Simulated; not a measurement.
# H_Br in KBr: formation energy and charge states

H on a Br site (H_Br) in KBr (Fm3̄m), in a supercell of 54 atoms. The total energies were computed with HSE06. Formation energies are given with chemical potentials of the pure elements. For Br that is the Br-rich limit. Other conditions shift all charge states alike, by an amount that depends on the compounds of H too. The solid line is the lowest formation energy, dotted lines continue each charge state, and the slope is the charge.

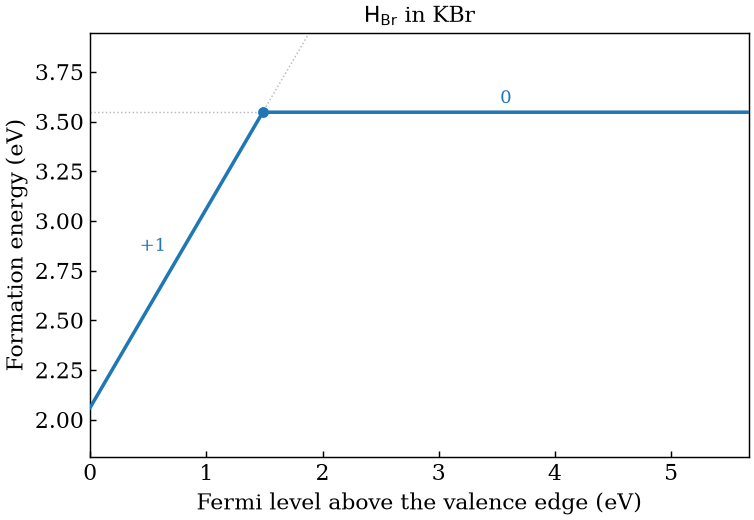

As the Fermi level rises through the gap, the lowest state goes +1 → 0. The transition level is ε(+1/0) = 1.49 eV above the valence edge.

Charge states from +1 to −1 were run. In charge state −1 carriers would sit in a band of the host, so it is left out. Charged states carry corrections for the periodic images and the potential's zero, of up to 0.20 eV. The gap is 5.67 eV in HSE06. The chemical potential of H is that of the pure element; where a compound with the host's elements holds it more firmly, the true limit is lower, which raises all these energies alike and leaves the levels alone.

Measured cost of this study's runs, whether or not they are used above, all on 4 threads of Arm Neoverse V1, shared host:

| run | level | formula | atoms | charge | k-mesh | cutoff | wall time |
| --- | --- | --- | --- | --- | --- | --- | --- |
| relaxation of atoms, from a saved state | HSE06, spin-polarised | K27HBr26 | 54 | -1 | 1×1×1 | 420 eV | 10 min |
| relaxation of atoms, from a saved state | HSE06 | K27HBr26 | 54 | 0 | 1×1×1 | 420 eV | 2.6 min |
| relaxation of atoms, from a saved state | HSE06, spin-polarised | K27HBr26 | 54 | +1 | 1×1×1 | 420 eV | 11 min |
| SCF and fields at the nuclei, from a saved state | HSE06, spin-polarised | K27HBr26 | 54 | -1 | 1×1×1 | 420 eV | 19 min |
| SCF, from a saved state | HSE06 | K27HBr26 | 54 | 0 | 1×1×1 | 420 eV | 7.8 min |
| SCF and fields at the nuclei, from a saved state | HSE06, spin-polarised | K27HBr26 | 54 | +1 | 1×1×1 | 420 eV | 17 min |
| SCF and bands | HSE06 | KBr | 2 | 0 | 3×3×3 | 420 eV | 4.2 min |
| place-levels (post-processing) | HSE06 | K27HBr26 | 54 | 0 | – | – | 0.2 s |

Each time is that of one step. Some steps read the files of earlier runs, which need not all be listed here.
